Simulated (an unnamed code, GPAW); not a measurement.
# Zr2BrCl (model structure) sheet: optical absorption, part 2 of 2

Aim: how much light one layer of Zr2BrCl (model structure) absorbs, and at which energies. The cell was made here by substitution or stacking, whether or not such a phase is known. The cell is first relaxed with the unnamed code.

GPAW 26.7.0; DFT, PBE, plane-wave PAW (GPAW data sets), scalar-relativistic, RPA, optical limit.

So far: Set-up; Relaxation.

**3. Ground state**

The self-consistent density comes first; it also tells whether there is a gap, which decides the occupations and the need for a Drude term.

This step: DFT, PBE, plane-wave PAW (GPAW data sets), scalar-relativistic, ground state (GPAW 26.7.0).

The cell differs from the one that the last finished run ended in (c 37.981 → 22.889 Å).

Contents of gs.py:

```python
from ase import Atoms
from ase.dft.bandgap import bandgap
from gpaw import GPAW, PW, FermiDirac

atoms = Atoms(['Zr', 'Zr', 'Br', 'Cl'],
              cell=[[3.491365221122, -0.000000000029, 0.000000000000],
                    [1.745682610586, 3.023610975367, 0.000000000000],
                    [0.000000000000, 0.000000000000, 22.888944000000]],
              scaled_positions=[[0.333333333333, 0.333333333333, 0.547545875800],
                                [0.666666666667, 0.666666666667, 0.444316855800],
                                [0.000000000000, 1.000000000000, 0.630878954500],
                                [0.000000000000, 1.000000000000, 0.369121045500]],
              pbc=[True, True, False])
atoms.calc = GPAW(mode=PW(450), xc='PBE', kpts={'size': (7, 7, 1), 'gamma': True},
                  occupations=FermiDirac(0.05), maxiter=150, txt='gs.txt')
print('energy (eV)', atoms.get_potential_energy())
print('Fermi level (eV)', atoms.calc.get_fermi_level())
print('valence electrons', atoms.calc.get_number_of_electrons())
print('gap (eV)', bandgap(atoms.calc, output=None)[0])
print('direct gap (eV)', bandgap(atoms.calc, direct=True, output=None)[0])
atoms.calc.write('gs.gpw')
```

The run is started by

```bash
OMP_NUM_THREADS=1 python gs.py
```

Numbers of over 12 decimals in the logs are rounded to 6 here.

Output:

```text
__  _  _
 | _ |_)|_||  |
 |__||  | ||/\| - 26.7.0

Versions:
  Python: 3.12.14
  ASE:    3.29.0
  Numpy:  2.5.5
  Scipy:  1.18.1
  Libxc:  7.0.0

Input parameters:
  mode=PW(ecut=450.000000),
  kpts=MonkhorstPack(size=(7, 7, 1), gamma=True),
  maxiter=150,
  occupations=Occupations(name='fermi-dirac', width=0.05, fixmagmom=False),
  xc=XC(name='PBE')

Diagonalizing LCAO Hamiltonian
Converting LCAO to pw mode

         Br

       Zr

            Zr
         Cl

Atoms  # Å, Bohr magnetons
|   | symbol |        x |        y |         z |    initial magnetic moments |
| 0 |     Zr | 1.745683 | 1.007870 | 12.532747 | ( 0.0000,  0.0000,  0.0000) |
| 1 |     Zr | 3.491365 | 2.015741 | 10.169944 | ( 0.0000,  0.0000,  0.0000) |
| 2 |     Br | 1.745683 | 3.023611 | 14.440153 | ( 0.0000,  0.0000,  0.0000) |
| 3 |     Cl | 1.745683 | 3.023611 |  8.448791 | ( 0.0000,  0.0000,  0.0000) |

Unit cell  # Å
| periodic |        x |         y |         z |   lengths |    angles |
|      yes | 3.491365 | -0.000000 |  0.000000 |  3.491365 | 90.000000 |
|      yes | 1.745683 |  3.023611 |  0.000000 |  3.491365 | 90.000000 |
|       no | 0.000000 |  0.000000 | 22.888944 | 22.888944 | 60.000000 |

Number of symmetries: 6
Symmetry operations  # r_c * U_cc + t_c -> r_c
|   | kind |            matrix            |
| 0 |  E   |  1, 0, 0,  0, 1, 0,  0, 0, 1 |
| 1 |  σ   |  1,-1, 0,  0,-1, 0,  0, 0, 1 |
| 2 |  σ   |  0, 1, 0,  1, 0, 0,  0, 0, 1 |
| 3 |  C3  |  0,-1, 0,  1,-1, 0,  0, 0, 1 |
| 4 |  C3  | -1, 1, 0, -1, 0, 0,  0, 0, 1 |
| 5 |  σ   | -1, 0, 0, -1, 1, 0,  0, 0, 1 |

BZ-sampling:
  Number of BZ points: 49
  Number of IBZ points: 8

  Monkhorst-Pack size: [7, 7, 1]
  Monkhorst-Pack shift: [0, 0, 0]

K-points  # in reciprocal-cell coordinates
|   |                                coordinates |     weight |
| 0 | (  0.00000000,   0.00000000,   0.00000000) | 0.02040816 |
| 1 | (  0.14285714,   0.14285714,   0.00000000) | 0.12244898 |
| 2 | (  0.28571429,   0.14285714,   0.00000000) | 0.12244898 |
| 3 | (  0.28571429,   0.28571429,   0.00000000) | 0.12244898 |
| 4 | (  0.42857143,  -0.28571429,   0.00000000) | 0.12244898 |
| 5 | (  0.42857143,  -0.14285714,   0.00000000) | 0.12244898 |
| 6 | (  0.42857143,   0.28571429,   0.00000000) | 0.24489796 |
| 7 | (  0.42857143,   0.42857143,   0.00000000) | 0.12244898 |

Plane wave coefficients: 5286
Cutoff: 450.000000 eV

Spin-components: 1 (collinear spins)
Bands:           27
Projectors:      22
Spin-degeneracy: 2
Datatype:        complex128

Parallelization:
  kpt:    1
  domain: 1
  band:   1

Density:
  Valence electrons: 38.0
  Components: 1
  Grid points: [ 18  18 112]
  Charge: 0.0  # |e|

Potential:
  Grid points: [ 18  18 112]

species:
  Zr:
    name:    Zirconium
    id:
    Z:       40.0
    valence: 12
    core:    28
    charge:  0.0  # [|e|]
    compensation charges:
      type: gauss
      rc: 0.40  # [Å]
      lmax: 2
    cutoffs:
      filter: 2.39  # [Å]
      core: 1.59  # [Å]
    projectors
    | kind |    occ | energy [eV] | rcut [Å] |
    |   4s |  2.000 |     -54.478 |    1.323 |
    |   5s |  2.000 |      -4.438 |    1.323 |
    |   4p |  6.000 |     -32.467 |    1.334 |
    |   5p |  0.000 |      -1.470 |    1.334 |
    |   4d |  2.000 |      -3.600 |    1.244 |
    |    d |        |      23.611 |    1.244 |

    Using partial waves for Zr as LCAO basis

  Br:
    name:    Bromine
    id:
    Z:       35.0
    valence: 7
    core:    28
    charge:  0.0  # [|e|]
    compensation charges:
      type: gauss
      rc: 0.35  # [Å]
      lmax: 2
    cutoffs:
      filter: 1.98  # [Å]
      core: 2.38  # [Å]
    projectors
    | kind |    occ | energy [eV] | rcut [Å] |
    |   4s |  2.000 |     -20.121 |    1.111 |
    |   4p |  5.000 |      -7.861 |    1.111 |
    |    s |        |       7.091 |    1.111 |
    |    p |        |      19.351 |    1.111 |
    |    d |        |       0.000 |    1.111 |

    Using partial waves for Br as LCAO basis

  Cl:
    name:    Chlorine
    id:
    Z:       17.0
    valence: 7
    core:    10
    charge:  0.0  # [|e|]
    compensation charges:
      type: gauss
      rc: 0.25  # [Å]
      lmax: 2
    cutoffs:
      filter: 1.40  # [Å]
      core: 1.49  # [Å]
    projectors
    | kind |    occ | energy [eV] | rcut [Å] |
    |   3s |  2.000 |     -20.689 |    0.794 |
    |   3p |  5.000 |      -8.594 |    0.794 |
    |    s |        |       6.523 |    0.794 |
    |    p |        |      18.617 |    0.794 |
    |    d |        |       0.000 |    0.794 |

    Using partial waves for Cl as LCAO basis

Reference energy: -279244.339595  # eV

eigensolver:
  PPCG
  Converge bands: occupied
  niter=2

density mixing:
  MSR1-Mixer
  Pratt-step length: 0.05
  Maximum mixing coefficient: 0.75
  Old densities: 10
  SVD Regularization: 0.005
  Good broyden scale: 1.0
  Trust region scale: 1.0
  Backstep threshold: 4.0
  History deletion threshold: 6.0
  Fourier metric: weight=20.0, sigma=0.015

occupation numbers:
  Fermi-Dirac:
    width: 0.0500  # eV

poisson solver:
  ecut: 3600.000000  # eV

xc functional:
  name: PBE with 2 nearest neighbor stencil

convergence criteria:
- Maximum [total energy] change in last 3 cyles: 0.0005 eV / valence electron
- Maximum integral of absolute [dens]ity change: 0.0001 electrons / valence electron
- Maximum integral of absolute [eigenst]ate change: 4e-08 eV^2 / valence electron
maximum number of iterations: 150

SCF iterations
|iter     |      energy | eigst |  dens |
|iter:   1||  -24.087071 | +0.09 |       |
|iter:   2||  -23.608677 | -1.34 | -1.18 |
|iter:   3||  -22.902283 | -1.06 | -1.24 |
|iter:   4||  -23.645275 | -0.95 | -1.58 |
|iter:   5||  -22.804977 | -1.42 | -1.29 |
|iter:   6||  -22.808858 | -2.71 | -1.95 |
|iter:   7||  -22.806837c| -3.34 | -2.34 |
|iter:   8||  -22.806854c| -4.55 | -2.99 |
|iter:   9||  -22.806857c| -5.47 | -3.49 |
|iter:  10||  -22.806857c| -6.52 | -4.08c|
|iter:  11||  -22.806858c| -7.26 | -4.48c|
|iter:  12||  -22.806858c| -7.73c| -4.99c|

Converged in 12 steps
Energy contributions relative to reference atoms: (reference = -279244.339595)

Energy contributions:
  Kinetic:          17.599229
  Coulomb:         -20.184529
  Zero:              0.519018
  External:          0.000000
  Xc:              -20.737427
  Entropy:          -0.006296
  Spinorbit:         0.000000
  ----------------------------
  Free energy:     -22.810006
  Extrapolated:    -22.806858

dipole moment: (-13.469165, 23.361382, 0.024992)  # |e|*Ang

Fermi level: 0.748
Eigenvalues  # (at kpt = [0.000, 0.000, 0.000])
| band index |      eig [eV] | occ [0-2] |
|          0 |       -48.917 |     2.000 |
|        ... |               |           |
|         10 |        -5.858 |     2.000 |
|         11 |        -5.425 |     2.000 |
|         12 |        -3.955 |     2.000 |
|         13 |        -3.955 |     2.000 |
|         14 |        -2.703 |     2.000 |
|         15 |        -2.703 |     2.000 |
|         16 |        -1.753 |     2.000 |
|         17 |        -1.015 |     2.000 |
|         18 |         0.920 |     0.062 |
|         19 |         0.920 |     0.062 |
|         20 |         1.417 |     0.000 |
|         21 |         1.512 |     0.000 |
|         22 |         1.512 |     0.000 |
|         23 |         2.398 |     0.000 |
|         24 |         2.398 |     0.000 |
|         25 |         3.564 |     0.000 |
|         26 |         3.855 |     0.000 |

No gap
No difference between direct/indirect transitions
vacuum-level: 4.450  # V

--- standard output ---
energy (eV) -22.806858
Fermi level (eV) 0.747751
valence electrons 38.0
gap (eV) 0.0
direct gap (eV) 0.0
```

Hardware: 1 thread of Arm Neoverse V1, shared host.

This step gave:

| Item | Value |
| --- | --- |
| energy | -22.81 eV |
| Fermi energy | 0.7478 eV |
| electrons | 38 |

There are states at the Fermi level within the smearing, so the occupations stay smeared and the carriers get a Drude term.

**4. Bands for the response**

At the fixed density, many empty bands are solved on the mesh of the response, since the spectrum sums over them.

This step: DFT, PBE, plane-wave PAW (GPAW data sets), scalar-relativistic, bands at fixed density (GPAW 26.7.0).

Contents of nscf.py:

```python
from ase.dft.bandgap import bandgap
from gpaw import GPAW, FermiDirac

calc = GPAW('gs.gpw').fixed_density(kpts={'size': (30, 30, 1), 'gamma': True}, nbands=68, convergence={'bands': 62},
                                    occupations=FermiDirac(0.05), txt='nscf.txt')
print('gap (eV)', bandgap(calc, output=None)[0])
print('direct gap (eV)', bandgap(calc, direct=True, output=None)[0])
print('top band over the Fermi level (eV)', min(calc.get_eigenvalues(kpt=k)[61] for k in range(len(calc.get_ibz_k_points()))) - calc.get_fermi_level())
calc.write('full.gpw', mode='all')
```

The run is started by

```bash
OMP_NUM_THREADS=1 python nscf.py
```

Output:

```text
Diagonalizing LCAO Hamiltonian
Converting LCAO to pw mode
convergence criteria:
- Maximum integral of absolute [eigenst]ate change: 4e-08 eV^2 / valence electron
maximum number of iterations: 150

SCF iterations
|iter     |      energy | eigst |  dens |
|iter:   1||             | +3.21 |       |
|iter:   2||             | +2.06 |       |
|iter:   3||             | +1.17 |       |
|iter:   4||             | +0.27 |       |
|iter:   5||             | -0.42 |       |
|iter:   6||             | -1.02 |       |
|iter:   7||             | -1.58 |       |
|iter:   8||             | -2.15 |       |
|iter:   9||             | -2.71 |       |
|iter:  10||             | -3.26 |       |
|iter:  11||             | -3.81 |       |
|iter:  12||             | -4.31 |       |
|iter:  13||             | -4.82 |       |
|iter:  14||             | -5.28 |       |
|iter:  15||             | -5.73 |       |
|iter:  16||             | -6.11 |       |
|iter:  17||             | -6.48 |       |
|iter:  18||             | -6.78 |       |
|iter:  19||             | -7.04 |       |
|iter:  20||             | -7.23 |       |
|iter:  21||             | -7.47c|       |
SCF steps: 21
  __  _  _
 | _ |_)|_||  |
 |__||  | ||/\| - 26.7.0

Versions:
  Python: 3.12.14
  ASE:    3.29.0
  Numpy:  2.5.5
  Scipy:  1.18.1
  Libxc:  7.0.0

Input parameters:
  mode=PW(ecut=450.000000),
  convergence={'bands': 62},
  gpts=array([ 18,  18, 112]),
  kpts=MonkhorstPack(size=(30, 30, 1), gamma=True),
  maxiter=150,
  nbands=68,
  occupations=Occupations(name='fermi-dirac', width=0.05, fixmagmom=False),
  parallel={},
  xc=XC(name='PBE')

--- standard output ---
gap (eV) 0.0
direct gap (eV) 0.0
top band over the Fermi level (eV) 15.663642
```

**5. Dielectric function, RPA**

Transitions between filled and empty bands, summed over the zone, give the optical response, so mesh, band count and broadening shape it.

The induced potential is part of this response.

This step: DFT, PBE, plane-wave PAW (GPAW data sets), scalar-relativistic, RPA, optical limit (GPAW 26.7.0).

Contents of df.py:

```python
from gpaw.response.df import DielectricFunction

df = DielectricFunction('full.gpw', frequencies={'type': 'nonlinear', 'domega0': 0.03, 'omega2': 8},
                        ecut=30,
                        eta=0.1,
                        nbands=62,
                        truncation='2D',
                        rate=0.03,
                        txt='df.txt')
for direction in ['x', 'z']:
    df.get_polarizability(xc='RPA', direction=direction, filename=f'df_{direction}.csv')
```

The run is started by

```bash
OMP_NUM_THREADS=1 python df.py
```

Output:

```text
Using integrator: PointIntegrator
NonLinearFrequencyDescriptor(from 0.000 to 69.002 eV, 504 points)
Nonperiodic BCs:  [False False  True]
Using integrator: PointIntegrator
NonLinearFrequencyDescriptor(from 0.000 to 69.002 eV, 504 points)
Nonperiodic BCs:  [False False  True]
Using integrator: PointIntegrator

Calculating chi0 body with:
    Ground state adapter containing:
    Number of spins: 1
    Number of kpoints: 900
    Number of irreducible kpoints: 91
    Number of completely occupied states: 18
    Number of partially occupied states: 21

    Linear response parametrization:
    q_c: [0.0, 0.0, 0.0]
    Number of frequency points: 504
    Planewave cutoff: 30.0
    Number of bands: 62
    Number of planewaves: 99
    Broadening (eta): 0.1

Integrating chi0 body.

Symmetries of q_c:
    Direct symmetries (Uq -> q): 6
    Indirect symmetries (TUq -> q): 6
In total 12 allowed symmetries.

91 groups of equivalent kpoints. 89.888889% reduction.

Integral kind: spectral function

Calculating chi0 optical extensions with:
    Ground state adapter containing:
    Number of spins: 1
    Number of kpoints: 900
    Number of irreducible kpoints: 91
    Number of completely occupied states: 18
    Number of partially occupied states: 21

    Linear response parametrization:
    Number of frequency points: 504
    Planewave cutoff: 30.0
    Number of bands: 62
    Number of planewaves: 99
    Broadening (eta): 0.1
Integrating chi0 head and wings.

Symmetries of q_c:
    Direct symmetries (Uq -> q): 6
    Indirect symmetries (TUq -> q): 6
In total 12 allowed symmetries.

91 groups of equivalent kpoints. 89.888889% reduction.

Integral kind: spectral function wings

Calculating drude chi0 with:
    Number of frequency points:504
    Plasma frequency decay rate: 0.03 eV

    Ground state adapter containing:
    Number of spins: 1
    Number of kpoints: 900
    Number of irreducible kpoints: 91
    Number of completely occupied states: 18
    Number of partially occupied states: 21

Symmetries of q_c:
    Direct symmetries (Uq -> q): 6
    Indirect symmetries (TUq -> q): 6
In total 12 allowed symmetries.

91 groups of equivalent kpoints. 89.888889% reduction.

Integral kind: intraband
Plasma frequency:
[[0.7+0.j 0. +0.j 0. -0.j]
 [0. +0.j 0.7+0.j 0. +0.j]
 [0. -0.j 0. +0.j 0. +0.j]]
```

Numbers from this step:

```
strongest absorbance peak : 2.886 eV
peak absorbance           : 17.06 %
```

Some rows of df_x.csv (energy; Re and Im without local fields; Re and Im with them):

```text
0.000000, 1025.136178, 0.000000, 1024.715074, 0.000000
0.460735, 6.233974, 9.042619, 5.961719, 8.897603
0.943989, 5.842587, 5.492007, 5.628491, 5.427348
1.451455, 6.171931, 5.282390, 5.885941, 5.214631
1.984998, 6.208894, 5.351342, 5.651685, 4.885303
2.546682, 6.691721, 7.637412, 6.476028, 7.846435
3.138794, -2.011895, 5.277642, -2.623129, 6.296084
3.763875, 1.178441, 3.197899, 0.778618, 3.283525
4.424758, 1.646187, 5.027406, 1.382401, 4.965577
5.124608, 1.177451, 4.327531, 0.734793, 4.248192
5.866977, 0.064333, 3.120392, -0.245986, 2.960734
6.655862, -0.436264, 3.290804, -0.691649, 3.151902
7.495775, -0.169141, 2.072949, -0.485937, 1.911075
8.391833, 0.104076, 2.126263, -0.276386, 1.946204
9.349861, -0.315084, 2.496807, -0.534206, 2.047519
10.376517, -0.356100, 2.473250, -0.593031, 1.901112
11.479449, -0.759216, 2.215270, -0.737806, 1.640891
12.667487, -0.878742, 1.694007, -0.752548, 1.083729
13.950874, -1.301558, 1.541062, -0.683497, 1.214403
15.341572, -1.216110, 0.832107, -0.787376, 0.852545
```

Table of absorbance of the free sheet, E ∥ x by photon energy; read off at these points:

```csv
photon energy (eV),"absorbance of the free sheet, E ∥ x (%)"
0.50,2.57
1.00,3.29
1.50,4.77
2.00,5.82
2.50,10.4
2.90,17.0
3.00,15.7
3.50,7.53
4.00,7.56
4.50,12.6
5.00,11.0
5.27,13.6
5.50,12.9
6.00,10.7
6.18,12.0
6.50,11.5
7.00,10.2
7.50,8.35
8.00,9.66
8.50,9.35
9.00,12.3
9.50,10.9
10.00,10.7
10.50,11.0
11.00,10.4
11.50,10.7
12.00,9.54
12.50,8.45
13.00,8.30
13.50,8.98
14.00,9.58
14.50,9.60
15.00,7.94
15.50,7.57
```

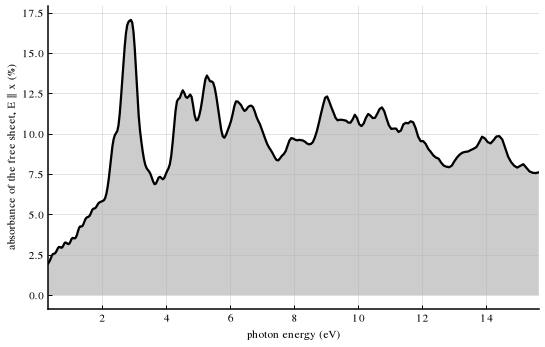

Absorbance of the free sheet, E ∥ x, plotted against photon energy.

The Im polarisability per area has structure finer than the step of the table below, so its rows give means over 1 eV, whole bins alone (the curve runs from 0.305 to 15.6 eV). Peaks (eV: height): E ∥ x 2.8: 11.5, 4.5: 5.08.

Table of Im polarisability per area by photon energy; means over each step:

```csv
photon energy (eV),E ∥ x (Å),E ∥ z (Å)
1,5.93,0.00210
2,5.57,0.00425
3,7.85,0.0123
4,3.75,0.0174
5,4.45,0.0312
6,3.31,0.0529
7,2.57,0.0526
8,2.02,0.0647
9,2.17,0.136
10,1.92,0.210
11,1.73,0.199
12,1.40,0.188
13,1.11,0.339
14,1.18,0.443
15,0.935,0.587
```

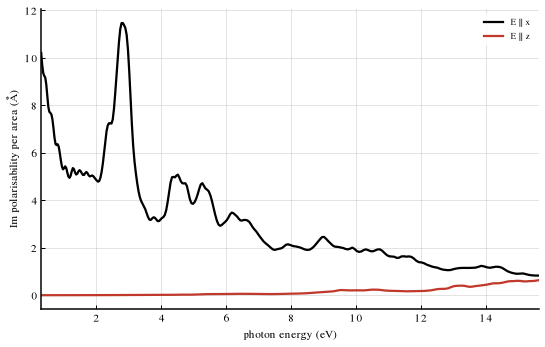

Im polarisability per area against photon energy.

Re polarisability per area against photon energy:

```csv
photon energy (eV),E ∥ x (Å),E ∥ z (Å)
2,5.70,0.568
4,1.53,0.590
6,-0.0473,0.625
8,-0.321,0.691
10,-0.602,0.712
12,-0.880,0.792
14,-0.689,0.904
```

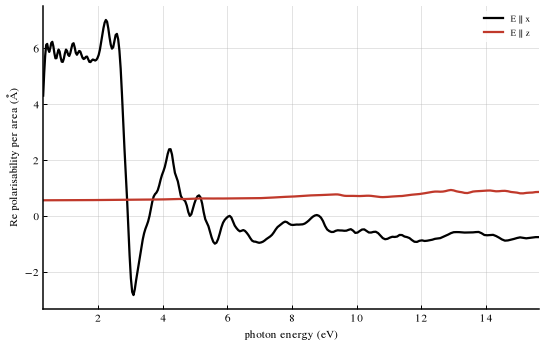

Re polarisability per area, plotted against photon energy.

**6. What came out**

| Property | Result |
| --- | --- |
| strongest absorbance peak | 2.89 eV |
| peak absorbance | 17.1 % |

What this shows: At this level (PBE, RPA) the Zr2BrCl sheet is metallic or nearly so and absorbs 8.0 % of green light at normal incidence. In the base run the highest peak of the absorbance, the carriers’ rise at the lowest energies apart, is 17.1 % of normally incident light, at 2.89 eV (E ∥ x, up to 16 eV). The carriers' damping of 0.03 eV is typed, not computed; it shapes the response at the lowest energies. The run has no spin polarisation; magnetic order or correlation, untested here, could change the spectrum. The sum runs over mesh points, so small or evenly spaced maxima can still be ripples of the mesh. The curves end at 16 eV, about where the summed bands run out. GPAW gives the polarisability directly, with the Coulomb interaction cut off across the sheet. In this version of GPAW the matrix elements of the optical limit are incomplete, which can lower ε − 1 by up to a tenth where first-row anions or d states rule, and shift it by more in d metals. GPAW's carrier term has the form −ωp²/(ω + i·rate)², which damps like twice the rate and fails at low energy, so the curves leave the lowest energies out.

[Machine, clock and banner lines and Python warnings are left out of the logs.]

[Logs are printed without paths, hosts, clocks, repeated set-up lines and the standing remarks that a program may print on its own settings, such as how far it seeks lower states.]

[Hosts, paths, dates, database ids (printed as entryN), source tags and the programs' standing remarks are cut or masked in the printed files.]
